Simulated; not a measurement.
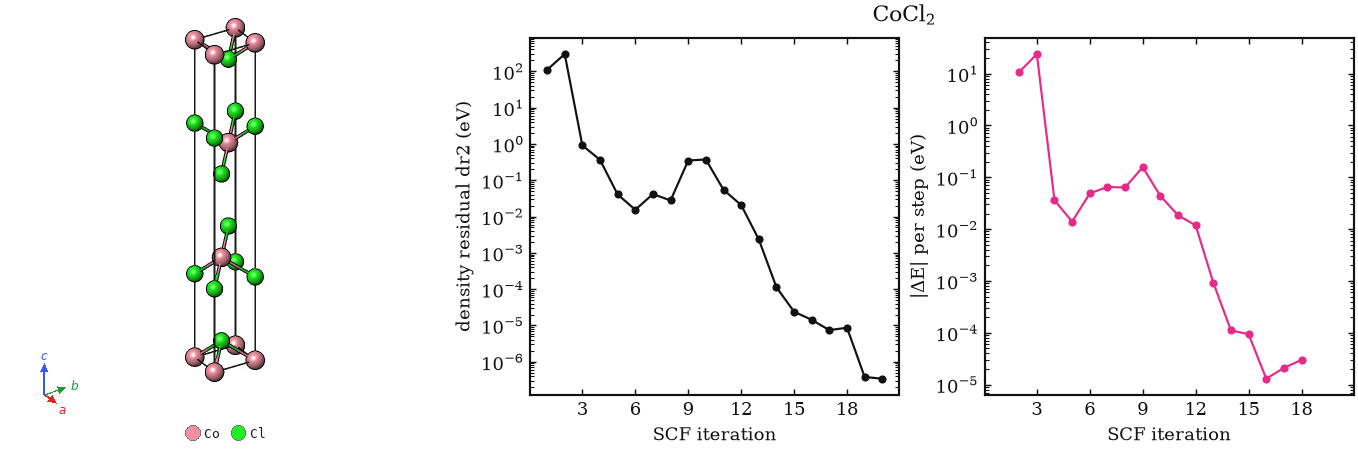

Beside the plot: the structure in its conventional cell.

The plot shows the SCF iterations of a calculation: density residual dr2, step-to-step change of the Harris–Foulkes energy. Energy differences below 3 × 10⁻⁶ eV aren't drawn.

Program: an electronic-structure code.

```
crystal:
  lattice:
    - [1.7251436675, 0.9960121608, 6.1298882042]
    - [-1.7251436675, 0.9960121608, 6.1298882042]
    - [0.0, -1.9920243216, 6.1298882042]
  atoms:
    - { symbol: Co, position: [0.0, 0.0, 0.0], spin: 2.7, spin_axis: [1.0, 0.0, 0.0] }
    - { symbol: Cl, position: [0.2627260836, 0.2627260836, 0.2627260836] }
    - { symbol: Cl, position: [0.7372739164, 0.7372739164, 0.7372739164] }
basis:
  ecutwfc: 420
  ecutrho_ratio: 4
kpoints:
  mp_grid: { grid: [8, 8, 8] }
hamiltonian:
  xc: lda
  hubbard: { sites: [{ species: Co, l: d, u_eff: 1.3 }] }
scf:
  occupations: { method: gaussian, width: 0.05 }
  lower_state_search: "off"
output:
  forces: true
  stress: false
  eigenvalues: true
  populations: true
  hubbard: { sites: [{ species: Co, l: d }] }
magnetization:
  noncollinear: true
  spin_orbit: false
  spin_spiral: { q: [0.5, -0.18426749, 0.18426749] }
```

Command:
```bash
dft run input.yaml --threads 4 --pin off --max-ram 9216MiB --backend cpu --events-out ev --progress --plain --runs-dir out
```

Did the calculation converge?

It was still iterating, at step 20, when the time limit ended it. The residual is still falling at the last step (down to 3 × 10⁻⁷). The program keeps the magnetisation out of the quasi-Newton mixer until iteration 7 and then restarts the mixer with it.

What is the residual at the start and at the end?

It starts near 100 and ends near 3 × 10⁻⁷ eV.

Run time: the LDA+U single point behind this (3 atoms in its input) was stopped at its time limit after 3.7 min of wall time on 4 threads of Arm Neoverse V2, with a peak memory of 3 GiB. The host was shared with other jobs. The program was a development build.
